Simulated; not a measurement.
# Atoms in Li₂Si₂O₅

Li₂Si₂O₅ in the orthorhombic space group Ccc2, a = 5.874 Å, b = 14.772 Å and c = 4.841 Å. The picture shows the structure after relaxing cell and atoms with PBE.

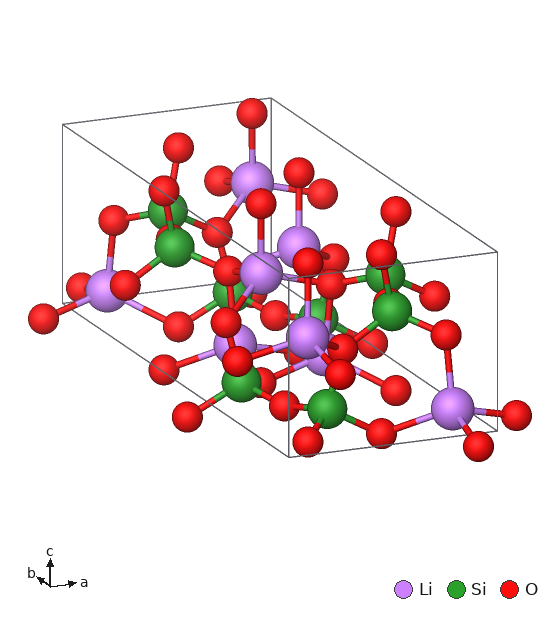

Thin lines mark the conventional cell. Atoms beyond the cell are drawn where they complete the neighbours of those inside.

## Questions

1. By how many O atoms is Li surrounded, and in which shape?
2. How many O atoms surround each Si, and how are they arranged?

## Answers

1. Four O, at the corners of a distorted tetrahedron, three at 1.95–1.97 Å and one at 2.08 Å.
2. Four O, at the corners of a tetrahedron, 1.59–1.67 Å away.

Cost of the run (cell relaxation, PBE, Li2Si2O5, 18 atoms, k-mesh 5×5×6, cutoff 420 eV): 90 s of wall time on 1 thread of AMD EPYC 9R45 (Zen 5), shared host.
